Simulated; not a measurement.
# Br_O (0) in a 72-atom cell of ZnO (P6_3mc)

One charge state (0) of a substitutional impurity in ZnO (P6_3mc), run in a cell of 72 host atoms with 1 O taken out and 1 Br put in.

Program: an electronic-structure code. Level of theory: plane-wave PAW DFT, r2SCAN; relaxation and single points of a defect supercell. Results are calculated unless marked as measured.

## 1. Set-up

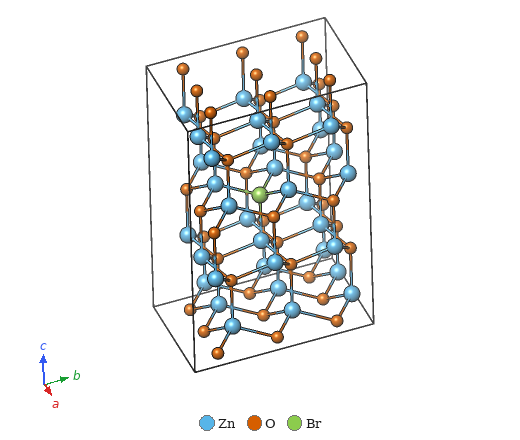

The starting structure, seen slightly off an axis (zinc blue, oxygen orange, bromine green). Some periodic images of atoms are drawn too.

The cell holds 72 atoms: 36 Zn, 35 O and 1 Br. Cell: a = 9.705 Å, b = 9.705 Å, c = 10.424 Å, α = 90.0°, β = 90.0°, γ = 120.0°. It derives from ZnO (space group P6_3mc). Nearest the centre at fractional (0.556, 0.444, 0.440): Br35 at 0.00 Å, Zn30 at 1.97 Å, Zn62 at 1.97 Å, Zn38 at 1.97 Å, Zn33 at 1.98 Å, O32 at 3.21 Å, O28 at 3.21 Å, O64 at 3.21 Å.

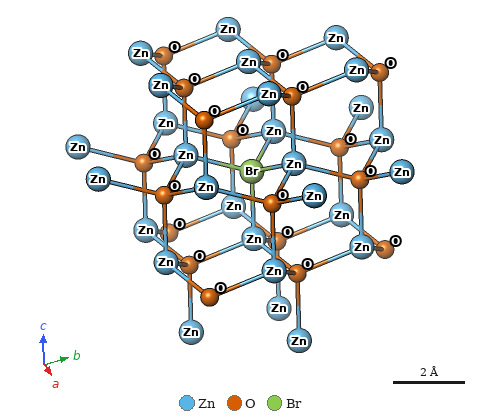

The atoms within 5 Å of the centre.

The host's dielectric constants go in as inputs: (5.30, 5.30, 5.34) for the electrons alone, (10.07, 10.07, 10.93) with the ions, from a response run on this crystal (DFPT, PBEsol) at that run's own cell.

The cell's shortest repeat is 9.7 Å.

The total moment is held at 1 μB.

## 2. Relaxing the atoms, r2SCAN

Random displacements of about 0.05 Å break the site symmetry at the start, so that the relaxation can reach a distorted minimum if there is one. Forces are taken at one point at (¼, ¼, ¼). The electron count is odd, so at least one spin is unpaired; this run locks the moment at 1 μB.

File q0_M1.relax/input.yaml:

```yaml
crystal:
  lattice:
    - [9.70468648, 0.0, 0.0]
    - [-4.85234324, 8.40450503, 0.0]
    - [0.0, 0.0, 10.424417]
  atoms:
    - { symbol: Zn, position: [0.22222222, 0.11111111, 0.25020876] }
    - { symbol: Zn, position: [0.11111111, 0.22222222, 0.00020876] }
    - { symbol: O, position: [0.22222222, 0.11111111, 0.43994624] }
    - { symbol: O, position: [0.11111111, 0.22222222, 0.18994624] }
    - { symbol: Zn, position: [0.22222222, 0.11111111, 0.75020876] }
    - { symbol: Zn, position: [0.11111111, 0.22222222, 0.50020876] }
    - { symbol: O, position: [0.22222222, 0.11111111, 0.93994624] }
    - { symbol: O, position: [0.11111111, 0.22222222, 0.68994624] }
    - { symbol: Zn, position: [0.22222222, 0.44444444, 0.25020876] }
    - { symbol: Zn, position: [0.11111111, 0.55555556, 0.00020876] }
    - { symbol: O, position: [0.22222222, 0.44444444, 0.43994624] }
    - { symbol: O, position: [0.11111111, 0.55555556, 0.18994624] }
    - { symbol: Zn, position: [0.22222222, 0.44444444, 0.75020876] }
    - { symbol: Zn, position: [0.11111111, 0.55555556, 0.50020876] }
    - { symbol: O, position: [0.22222222, 0.44444444, 0.93994624] }
    - { symbol: O, position: [0.11111111, 0.55555556, 0.68994624] }
    - { symbol: Zn, position: [0.22222222, 0.77777778, 0.25020876] }
    - { symbol: Zn, position: [0.11111111, 0.88888889, 0.00020876] }
    - { symbol: O, position: [0.22222222, 0.77777778, 0.43994624] }
    - { symbol: O, position: [0.11111111, 0.88888889, 0.18994624] }
    - { symbol: Zn, position: [0.22222222, 0.77777778, 0.75020876] }
    - { symbol: Zn, position: [0.11111111, 0.88888889, 0.50020876] }
    - { symbol: O, position: [0.22222222, 0.77777778, 0.93994624] }
    - { symbol: O, position: [0.11111111, 0.88888889, 0.68994624] }
    - { symbol: Zn, position: [0.55555556, 0.11111111, 0.25020876] }
    - { symbol: Zn, position: [0.44444444, 0.22222222, 0.00020876] }
    - { symbol: O, position: [0.55555556, 0.11111111, 0.43994624] }
    - { symbol: O, position: [0.44444444, 0.22222222, 0.18994624] }
    - { symbol: Zn, position: [0.55555556, 0.11111111, 0.75020876] }
    - { symbol: Zn, position: [0.44444444, 0.22222222, 0.50020876] }
    - { symbol: O, position: [0.55555556, 0.11111111, 0.93994624] }
    - { symbol: O, position: [0.44444444, 0.22222222, 0.68994624] }
    - { symbol: Zn, position: [0.55555556, 0.44444444, 0.25020876] }
    - { symbol: Zn, position: [0.44444444, 0.55555556, 0.00020876] }
    - { symbol: Br, position: [0.55555556, 0.44444444, 0.43994624] }
    - { symbol: O, position: [0.44444444, 0.55555556, 0.18994624] }
    - { symbol: Zn, position: [0.55555556, 0.44444444, 0.75020876] }
    - { symbol: Zn, position: [0.44444444, 0.55555556, 0.50020876] }
    - { symbol: O, position: [0.55555556, 0.44444444, 0.93994624] }
    - { symbol: O, position: [0.44444444, 0.55555556, 0.68994624] }
    - { symbol: Zn, position: [0.55555556, 0.77777778, 0.25020876] }
    - { symbol: Zn, position: [0.44444444, 0.88888889, 0.00020876] }
    - { symbol: O, position: [0.55555556, 0.77777778, 0.43994624] }
    - { symbol: O, position: [0.44444444, 0.88888889, 0.18994624] }
    - { symbol: Zn, position: [0.55555556, 0.77777778, 0.75020876] }
    - { symbol: Zn, position: [0.44444444, 0.88888889, 0.50020876] }
    - { symbol: O, position: [0.55555556, 0.77777778, 0.93994624] }
    - { symbol: O, position: [0.44444444, 0.88888889, 0.68994624] }
    - { symbol: Zn, position: [0.88888889, 0.11111111, 0.25020876] }
    - { symbol: Zn, position: [0.77777778, 0.22222222, 0.00020876] }
    - { symbol: O, position: [0.88888889, 0.11111111, 0.43994624] }
    - { symbol: O, position: [0.77777778, 0.22222222, 0.18994624] }
    - { symbol: Zn, position: [0.88888889, 0.11111111, 0.75020876] }
    - { symbol: Zn, position: [0.77777778, 0.22222222, 0.50020876] }
    - { symbol: O, position: [0.88888889, 0.11111111, 0.93994624] }
    - { symbol: O, position: [0.77777778, 0.22222222, 0.68994624] }
    - { symbol: Zn, position: [0.88888889, 0.44444444, 0.25020876] }
    - { symbol: Zn, position: [0.77777778, 0.55555556, 0.00020876] }
    - { symbol: O, position: [0.88888889, 0.44444444, 0.43994624] }
    - { symbol: O, position: [0.77777778, 0.55555556, 0.18994624] }
    - { symbol: Zn, position: [0.88888889, 0.44444444, 0.75020876] }
    - { symbol: Zn, position: [0.77777778, 0.55555556, 0.50020876] }
    - { symbol: O, position: [0.88888889, 0.44444444, 0.93994624] }
    - { symbol: O, position: [0.77777778, 0.55555556, 0.68994624] }
    - { symbol: Zn, position: [0.88888889, 0.77777778, 0.25020876] }
    - { symbol: Zn, position: [0.77777778, 0.88888889, 0.00020876] }
    - { symbol: O, position: [0.88888889, 0.77777778, 0.43994624] }
    - { symbol: O, position: [0.77777778, 0.88888889, 0.18994624] }
    - { symbol: Zn, position: [0.88888889, 0.77777778, 0.75020876] }
    - { symbol: Zn, position: [0.77777778, 0.88888889, 0.50020876] }
    - { symbol: O, position: [0.88888889, 0.77777778, 0.93994624] }
    - { symbol: O, position: [0.77777778, 0.88888889, 0.68994624] }
  host:
    repeats: [3, 3, 2]
    atoms:
      - { symbol: Zn, position: [0.66666667, 0.33333333, 0.50041752] }
      - { symbol: Zn, position: [0.33333333, 0.66666667, 0.00041752] }
      - { symbol: O, position: [0.66666667, 0.33333333, 0.87989248] }
      - { symbol: O, position: [0.33333333, 0.66666667, 0.37989248] }
basis:
  ecutwfc: 500
  xc_grid: 2
hamiltonian:
  xc: r2scan
  pseudopotentials: { kind: paw, paw: { folder: soft_1 } }
kpoints:
  mp_grid: { grid: [1, 1, 1], shift: [0.25, 0.25, 0.25] }
magnetization:
  spin_polarized: true
  initial_magnetization: 1
  spin_locking: { lock_magnetization: hard }
scf:
  occupations: { method: fixed }
  max_iter: 100
output:
  forces: true
  charged_corrections:
    epsilon: [5.3, 5.3, 5.34]
    static_epsilon: [10.07, 10.07, 10.93]
    defect_position: [0.555556, 0.444444, 0.439946]
relax:
  f_tol: 0.02
  max_steps: 80
  random_displacement: { amplitude: 0.05, seed: 8706 }
checkpoint:
  write: "../q0_M1.relax.run"
  compress: false
  write_wavefunctions: true
  write_every: 100000
```

Launch:

```sh
$ dft run input.yaml --threads 4 --pin off --max-ram 15073MiB --backend cpu --events-out ev --progress --plain --runs-dir out
```

Numbers of over 12 decimals in the logs are rounded to 6 here.

The log of the run:

```text
[... repeated set-up lines and file paths are left out, and long positions are rounded to six places ...]
Warning: This run holds its total moment fixed (magnetization.spin_locking.lock_magnetization: hard) and mixes its density by anderson or broyden (scf.mixing.algorithm, typed or taken by auto). [...]
Engine: dft, aarch64-unknown-linux-gnu
Pseudopotentials: kind: paw
Pseudopotential: Zn, paw, valence charge 12, recommended cutoff 500 eV (meta_gga), soft_1/Zn.paw
Pseudopotential: O, paw, valence charge 6, recommended cutoff 500 eV (meta_gga), soft_1/O.paw
Pseudopotential: Br, paw, valence charge 7, recommended cutoff 500 eV (meta_gga), soft_1/Br.paw
Functional definition: r2SCAN
  parameter k0 = 0.174
  parameter k1 = 0.065
  parameter a1 = 4.9479
  exchange = r2scan_x(k0 = k0, k1 = k1, a1 = a1)
  correlation = r2scan_c
Crystal: 72 atoms, lattice volume = 850.248 Å³
Basis set: ecut = 500 eV, 21561 PW (Γ), exchange–correlation on 144×144×160 points (8 copies of the dense FFT grid, shifted against one another)
Bands: 397, of which v1, the nominal top of the filled ones, is band 325 counted from 1 (324 counted from 0)
Symmetry: 1 space group operations
k-points: 1
Non-local potential: Zn, projectors of the file, l = 0: 2, l = 1: 2, l = 2: 3, l = 3: 1
Non-local potential: O, projectors of the file, l = 0: 2, l = 1: 2, l = 2: 1
Non-local potential: Br, projectors of the file, l = 0: 2, l = 1: 2, l = 2: 2
PAW form: soft (Blöchl's): semilocal exchange-correlation on the pseudo side does not see the compensation charge
PAW frozen core: Zn, regenerated for the run's functional (the file was generated under x = pbe(κ = 0.804, μ = 0.219515), c = pbe(β = 0.066725))
PAW frozen core: O, regenerated for the run's functional (the file was generated under x = pbe(κ = 0.804, μ = 0.219515), c = pbe(β = 0.066725))
PAW frozen core: Br, regenerated for the run's functional (the file was generated under x = pbe(κ = 0.804, μ = 0.219515), c = pbe(β = 0.066725))
PAW one-centre angular grid: Zn, 590 points (default); XC on 160 Gauss nodes
PAW one-centre angular grid: O, 302 points (default); XC on 160 Gauss nodes
PAW one-centre angular grid: Br, 302 points (default); XC on 160 Gauss nodes
Initial density: superposition of atomic densities (chi_scale 0.1, normalization cell, long waves kept (reshape's long-wave potential 0.12 eV rms))
Starting moments: Σ|m| = 1 μB on 72 of 72 sites
Initial wavefunctions: pseudopotential atomic-orbital guess
Functional: x = r2scan, c = r2scan; τ floored in thin density (d = 2e-4 eV/Å³)
SCF iter   1: F=—  HF=-142451.821702 eV  |F-HF|=—  |Δ(HF+E_count)|=         —  Δρ=6.25e-2 (↑6.00e-2 ↓6.25e-2)  dr2=6.74e1  dr2_τ=3.97e-1  dr2_m=1.40e-2  M=1.000 μB ∫|m|=1.000 μB  β_m=1.20  ethr=3.10e-3  ⟨swp⟩=5.0  Hψ=2908  notcnv=0  defer=140
preconditioner: auto → Resta (q_TF=auto, 2.608 Å⁻¹)  ε∞=5.7  [insulator: Δε(μ)=0.821 eV  Ē_g=14.960 eV  n_scr=242 (ndim 8)  ℏωp=32.4 eV  f_vac=0.000  ε∞_Penn≈5.7]
spin=Collinear: Resta preconditioning applied to the charge; magnetization (m = ρ↑ − ρ↓) channel mixes plain (no charge-response kernel on spin).
SCF iter   2: F=—  HF=-142437.172552 eV  |F-HF|=—  |Δ(HF+E_count)|=    1.46e1  Δρ=3.25e-2 (↑3.25e-2 ↓3.23e-2)  dr2=2.17e1  dr2_τ=8.61e-2  dr2_m=1.99e-4  M=1.000 μB ∫|m|=1.022 μB  β_m=1.20  ethr=3.10e-3  ⟨swp⟩=2.0  Hψ=1452  notcnv=0  defer=138  κ⁻¹=1.0e0(r=1)
SCF iter   3: F=—  HF=-142434.572358 eV  |F-HF|=—  |Δ(HF+E_count)|=    2.60e0  Δρ=8.64e-3 (↑8.56e-3 ↓8.64e-3)  dr2=2.49e0  dr2_τ=1.48e-2  dr2_m=5.76e-4  M=1.000 μB ∫|m|=1.034 μB  β_m=1.20  ethr=3.10e-3  ⟨swp⟩=2.5  Hψ=1348  notcnv=0  defer=138  κ⁻¹=1.5e-2(r=2)
SCF iter   4: F=—  HF=-142434.134068 eV  |F-HF|=—  |Δ(HF+E_count)|=   4.38e-1  Δρ=4.29e-3 (↑4.17e-3 ↓4.29e-3)  dr2=4.40e-1  dr2_τ=6.23e-3  dr2_m=6.03e-4  M=1.000 μB ∫|m|=1.044 μB  β_m=1.20  ethr=3.84e-4  ⟨swp⟩=2.0  Hψ=1343  notcnv=0  defer=140  κ⁻¹=7.6e-3(r=3)
SCF iter   5: F=—  HF=-142434.462668 eV  |F-HF|=—  |Δ(HF+E_count)|=   3.29e-1  Δρ=3.66e-3 (↑3.66e-3 ↓3.62e-3)  dr2=1.89e-1  dr2_τ=1.47e-3  dr2_m=2.75e-5  M=1.000 μB ∫|m|=1.046 μB  β_m=1.20  ethr=6.78e-5  ⟨swp⟩=2.5  Hψ=1380  notcnv=0  defer=141  κ⁻¹=6.7e-4(r=4)
SCF iter   6: F=—  HF=-142434.538681 eV  |F-HF|=—  |Δ(HF+E_count)|=   7.60e-2  Δρ=7.87e-4 (↑6.07e-4 ↓7.87e-4)  dr2=1.41e-2  dr2_τ=1.66e-4  dr2_m=1.99e-4  M=1.000 μB ∫|m|=1.045 μB  β_m=1.20  ethr=2.92e-5  ⟨swp⟩=3.0  Hψ=1317  notcnv=0  defer=141  κ⁻¹=1.2e-4(r=5)
SCF iter   7: F=—  HF=-142434.534169 eV  |F-HF|=—  |Δ(HF+E_count)|=   4.51e-3  Δρ=5.37e-4 (↑5.37e-4 ↓5.11e-4)  dr2=5.40e-3  dr2_τ=4.84e-5  dr2_m=1.20e-5  M=1.000 μB ∫|m|=1.046 μB  β_m=1.20  ethr=2.17e-6  ⟨swp⟩=2.5  Hψ=1300  notcnv=0  defer=141  κ⁻¹=2.8e-5(r=6)
SCF iter   8: F=—  HF=-142434.534964 eV  |F-HF|=—  |Δ(HF+E_count)|=   7.95e-4  Δρ=3.67e-4 (↑3.67e-4 ↓3.22e-4)  dr2=1.12e-3  dr2_τ=1.17e-5  dr2_m=9.66e-6  M=1.000 μB ∫|m|=1.046 μB  β_m=1.20  ethr=8.33e-7  ⟨swp⟩=2.0  Hψ=1308  notcnv=0  defer=141  κ⁻¹=1.1e-5(r=7)
SCF iter   9: F=—  HF=-142434.543553 eV  |F-HF|=—  |Δ(HF+E_count)|=   8.59e-3  Δρ=3.88e-4 (↑3.82e-4 ↓3.88e-4)  dr2=2.36e-3  dr2_τ=6.77e-6  dr2_m=1.80e-7  M=1.000 μB ∫|m|=1.045 μB  β_m=1.20  ethr=1.73e-7  ⟨swp⟩=2.0  Hψ=1313  notcnv=0  defer=141  κ⁻¹=1.6e-6(r=8)
[...]
relax step   3: F+E_penalty+E_count = -142440.51365322 eV  Δ(F+E_penalty+E_count) = -1.508e0 eV  max|allowed force component| = 1.452e0 eV/Å  Δτ_max = 0.2000 Å  (9 SCF iters, dr2 threshold 1.00e-4 eV, accepted)
relax step   4: F+E_penalty+E_count = -142441.03523376 eV  Δ(F+E_penalty+E_count) = -5.216e-1 eV  max|allowed force component| = 3.481e-1 eV/Å  Δτ_max = 0.2000 Å  (8 SCF iters, dr2 threshold 1.00e-4 eV, accepted)
relax step   5: F+E_penalty+E_count = -142441.07223504 eV  Δ(F+E_penalty+E_count) = -3.700e-2 eV  max|allowed force component| = 2.523e-2 eV/Å  Δτ_max = 0.0853 Å  (8 SCF iters, dr2 threshold 7.57e-6 eV, accepted)
[...]
relax step   6: F+E_penalty+E_count = -142441.07269392 eV  Δ(F+E_penalty+E_count) = -4.589e-4 eV  max|allowed force component| = 7.750e-3 eV/Å  Δτ_max = 0.0079 Å  (8 SCF iters, accepted)
NSCF: frozen V_eff on 1 k-points
the band table was solved once a step of the walk had ended and its energy, with any forces and stress, was formed, with the checks that follow a solve (3048 applications of the Hamiltonian). They found nothing against the state; [...]
iter 1 solved again at ethr=3.56e-12 eV; its pass at ethr=3.10e-3 eV (dr2=2.31e-8 eV) is discarded
SCF iter   1: F=—  HF=-142441.072694 eV  |F-HF|=—  |Δ(HF+E_count)|=         —  Δρ=1.31e-6 (↑1.31e-6 ↓1.24e-6)  dr2=2.30e-8  dr2_τ=3.20e-10  dr2_m=6.03e-11  M=1.000 μB ∫|m|=1.047 μB  β_m=1.20  ethr=3.56e-12  ⟨swp⟩=3.0  Hψ=2960  notcnv=0
SCF iter   2: F=-142441.072694 eV  HF=-142441.072694 eV  |F-HF|=4.05e-8  |Δ(HF+E_count)|=   4.17e-8  Δρ=9.46e-7 (↑9.36e-7 ↓9.46e-7)  dr2=1.36e-8  dr2_τ=1.38e-10  dr2_m=1.95e-12  M=1.000 μB ∫|m|=1.047 μB  ethr=3.55e-12  ⟨swp⟩=2.0  Hψ=1451  notcnv=0
SCF 7 converged in 2 iterations: F = -142441.072694 eV  dr2 = 1.36e-8
NSCF: frozen V_eff on 1 k-points
the band table was solved once a step of the walk had ended and its energy, with any forces and stress, was formed, with the checks that follow a solve (2228 applications of the Hamiltonian). They found nothing against the state; [...]
SCF converged after 2 iterations
Stability not checked: this state was not tested for a lower state beside it, because the mixer in use, unlike msr1, does not test its closes by its own steps (another_mixer; see scf.mixing.algorithm and scf.lower_state_search)
Magnetization: 1.0000 μB (325.0000 up, 324.0000 down)
Absolute magnetization: 1.0615 μB (∫|ρ↑−ρ↓|, with the PAW one-centre terms)
Spin contamination: 0.0002 ħ² per cell (⟨S²⟩ above its minimum at these occupations)
Per-site moments (μB) at R_I (Å): [(0.00192199, 0.809763), (0.00171117, 0.809812), (0.00896427, 0.792606), [... 69 left out ...]
Free energy (F): -142441.072694 eV
Harris-Foulkes:  -142441.072694 eV  (|F-HF|=4.05e-8)
Internal energy: -142441.072694 eV  (E = F + TS)
E sigma→0 (E₀):  -142441.072694 eV
Fermi energy:    9.732069 (↑ 9.732069, ↓ 6.950767) eV
--- Per-component energies (eV) ---
  E_band       = 982.984780
  E_kinetic    = 11325.853392
  E_local      = -80298.700662  (includes V_loc(G=0)·N_el)
  E_nonlocal   = 31807.861041
  E_hartree    = 30380.110880
  E_xc         = -5166.920563
  E_vxc        = -5515.299862  (∫ρ·V_xc dr)
  E_paw        = -77174.305854  (= ΣΔE_a)
  E_vpaw       = -17419.221300  (= ΣTr[D̂ρ^β])
  E_aug_tail   = 0.011307  (compensation charges beyond the density's cutoff)
  E_vtau       = 322.258865  (kinetic-family band-sum trace: ∫τ·v_τ [+ j·A + Jᵃ·Aᵃ] dr)
  E_ewald      = -53307.131896
  E_core_change = -7.850340  (= ΣΔE_core)
  E_smearing   = -0.000000  (= −TS)
  E_closure    = 0.000000  (closes the sum)
  Σ components = -142441.072694   (vs F -142441.072694, Δ=0.00e0)
--- Forces (eV/Å), atoms counted from 1 ---
  atom   1  Zn    -0.00316522    -0.00189698    -0.00086503
  atom   2  Zn    -0.00155512    -0.00003849     0.00146678
  [... 25 atoms left out ...]
  atom  28  O     -0.00005333     0.00276850     0.00449366
  [... 1 atom left out ...]
  atom  30  Zn    -0.00068838    -0.00231358    -0.00158377
  [... 1 atom left out ...]
  atom  32  O     -0.00113428     0.00175800    -0.00070631
  atom  33  Zn     0.00101245     0.00000595    -0.00148191
  [... 1 atom left out ...]
  atom  35  Br     0.00501915     0.00138147    -0.00544912
  [... 2 atoms left out ...]
  atom  38  Zn    -0.00170101    -0.00071017    -0.00072677
  [... 1 atom left out ...]
  atom  40  O     -0.00005148    -0.00148203    -0.00078266
  [... 19 atoms left out ...]
  atom  60  O     -0.00564258    -0.00273921     0.00800638
  [... 1 atom left out ...]
  atom  62  Zn     0.00503903     0.00178268    -0.00230714
  [... 1 atom left out ...]
  atom  64  O     -0.00494057    -0.00252437    -0.00159466
  [... 8 atoms left out ...]
  max |Σ_I F_I| component: 1.83e-2 eV/Å
--- Band table (eV) ---
  k-point 0 ↑: bands = ["-11.9652", "-11.8525", "-11.8340", "-11.7753", [... 389 left out ...] "17.7359", "17.9301", "17.9824", "18.0211"]
  k-point 0 ↓: bands = ["-11.9415", "-11.8286", "-11.8102", "-11.7523", [... 389 left out ...] "17.7674", "17.9613", "18.0145", "18.0518"]
--- Relaxed structure (6 steps of the walk, 6 accepted, 0 SCFs on fresh bases) ---
  F+E_penalty+E_count = -142441.07269392 eV   max|allowed force component| = 7.750e-3 eV/Å
  atoms:
    - { symbol: Zn, position: [0.223688, 0.111567, 0.248564] }
    - { symbol: Zn, position: [0.109689, 0.221671, 0.003000] }
    [... 25 atoms left out ...]
    - { symbol: O, position: [0.441830, 0.216037, 0.181003] }
    [... 1 atom left out ...]
    - { symbol: Zn, position: [0.420888, 0.174768, 0.518553] }
    [... 1 atom left out ...]
    - { symbol: O, position: [0.443171, 0.219036, 0.700019] }
    - { symbol: Zn, position: [0.556287, 0.444712, 0.193551] }
    [... 1 atom left out ...]
    - { symbol: Br, position: [0.556250, 0.444866, 0.433431] }
    [... 2 atoms left out ...]
    - { symbol: Zn, position: [0.420829, 0.580008, 0.518456] }
    [... 1 atom left out ...]
    - { symbol: O, position: [0.443086, 0.557759, 0.699858] }
    [... 19 atoms left out ...]
    - { symbol: O, position: [0.784997, 0.559230, 0.180781] }
    [... 1 atom left out ...]
    - { symbol: Zn, position: [0.826323, 0.580095, 0.518628] }
    [... 1 atom left out ...]
    - { symbol: O, position: [0.781875, 0.557731, 0.700017] }
    [... 8 atoms left out ...]
```

It took 9 min on 4 threads of Arm Neoverse V1, shared host; peak memory 5.1 GiB; 36 min of CPU time.

(Part 1 of 2 ends here.)

[Logs are printed without paths, hosts, clocks, repeated set-up lines and the standing remarks that a program may print on its own settings, such as how far it seeks lower states.]

[Hosts, paths, dates, database ids (printed as entryN), source tags and the programs' standing remarks are cut or masked in the printed files.]

[A defect's name tells the site on which it was built; relaxed atoms can leave that site.]

[For some hosts the program warned that the k-mesh of the response run may be too coarse for force constants and the static dielectric constant; such warnings are not shown here.]
